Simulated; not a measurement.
Single-point calculation, with input and output: BHSF2

- system: BHSF2
- method: RKS B97M-V/def2-TZVPP

The geometry comes from this level: PBE0-D4/def2-TZVP.

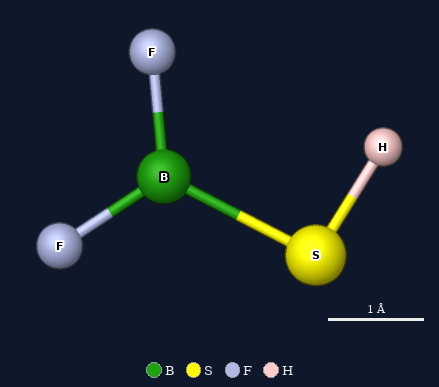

Fig. 1: The structure (ball-and-stick view, seen on its broad side). Bond lengths as drawn: B–F 1.32 Å, B–S 1.80 Å and H–S 1.34 Å.

### Input
```yaml
crystal:
  periodic: [false, false, false]
  atoms:
    - {symbol: B, position_ang: [-0.270948, 0.292007, -1.192547]}
    - {symbol: S, position_ang: [1.318974, 1.133021, -1.270939]}
    - {symbol: F, position_ang: [-0.325689, -1.000630, -1.442984]}
    - {symbol: F, position_ang: [-1.392804, 0.917666, -0.893035]}
    - {symbol: H, position_ang: [0.819273, 2.337466, -0.951953]}
basis:
  gaussian: {orbitals: def2-TZVPP}
hamiltonian: {xc: {name: B97M-V}}
```

Run on 8 threads of Intel Xeon @ 2.50GHz, 31 GiB of memory available, shared host.

Launch command:
```bash
dft run in.yaml --threads 8 --pin off --events-out ev --progress --plain --max-ram 19148MiB
```

### Output
```
Functional definition: B97M-V
  name "B97M-V"
  cite "Mardirossian & Head-Gordon, J. Chem. Phys. 142, 074111 (2015) doi:10.1063/1.4907719"
  cite "Becke, J. Chem. Phys. 107, 8554 (1997) doi:10.1063/1.475007"
  cite "Vydrov & Van Voorhis, J. Chem. Phys. 133, 244103 (2010) doi:10.1063/1.3521275"
  # Of w^i u^j: cxij and so on, Table III.
  parameter cx00 = 1.000
  parameter cx01 = 1.308
  parameter cx02 = 1.901
  parameter cx10 = 0.416
  parameter cx11 = 3.070
  parameter css00 = 1.000
  parameter css02 = -1.855
  parameter css10 = -5.668
  parameter css32 = -20.497
  parameter css42 = -20.364
  parameter cos00 = 1.000
  parameter cos01 = 1.573
  parameter cos03 = -6.298
  parameter cos10 = 2.535
  parameter cos32 = -6.427
  parameter b = 6.0
  parameter c = 0.01
  gx(w, u) = cx00 + cx01*u + cx02*u^2 + (cx10 + cx11*u)*w
  gss(w, u) = css00 + css02*u^2 + css10*w + (css32*w^3 + css42*w^4)*u^2
  gos(w, u) = cos00 + cos01*u + cos03*u^3 + cos10*w + cos32*w^3*u^2
  exchange = spin_sum(e_x_unif_s*gx(b97_w, b97_u_x))
  correlation = spin_sum(e_c_pw_mod_same_spin*gss(b97_w, b97_u_same))
      + integral(e_c_pw_mod_opposite_spin*gos(b97_w_opposite, b97_u_opposite)) + vv10(b, c)
824 factors; their error is unknown
mean field evaluation 1: about -16962.0881 eV, gradient 4.0e1 eV
mean field evaluation 2: about -16959.5282 eV, gradient 5.9e1 eV
mean field evaluation 4: about -16964.4846 eV, gradient 9.7e-1 eV
mean field evaluation 8: about -16964.4880 eV, gradient 4.0e-2 eV
mean field evaluation 16: about -16964.4802 eV, gradient 2.8e-5 eV
mean field -16964.48016578 eV, -623.4331471546 hartree, gradient 2.8e-5 eV, S^2 0.000000; 0 other end points of the search recorded, 0 dependent functions left out
reference -16964.48021561 eV, -623.4331489860 hartree; 20, 20 occupied and 129, 129 virtual orbitals, 824 factors
Total energy: -16964.48021561 eV, -623.4331489860 hartree
```

### Results in brief

```json
{"quantity": "outcome", "value": "converged"}
{"quantity": "total energy", "value": "−16964.4802 eV"}
{"quantity": "SCF solution under orbital rotations", "value": "stable"}
{"quantity": "wall time", "value": "1.6 s (CPU time 9.8 s)"}
{"quantity": "peak memory", "value": "0.52 GiB"}
```
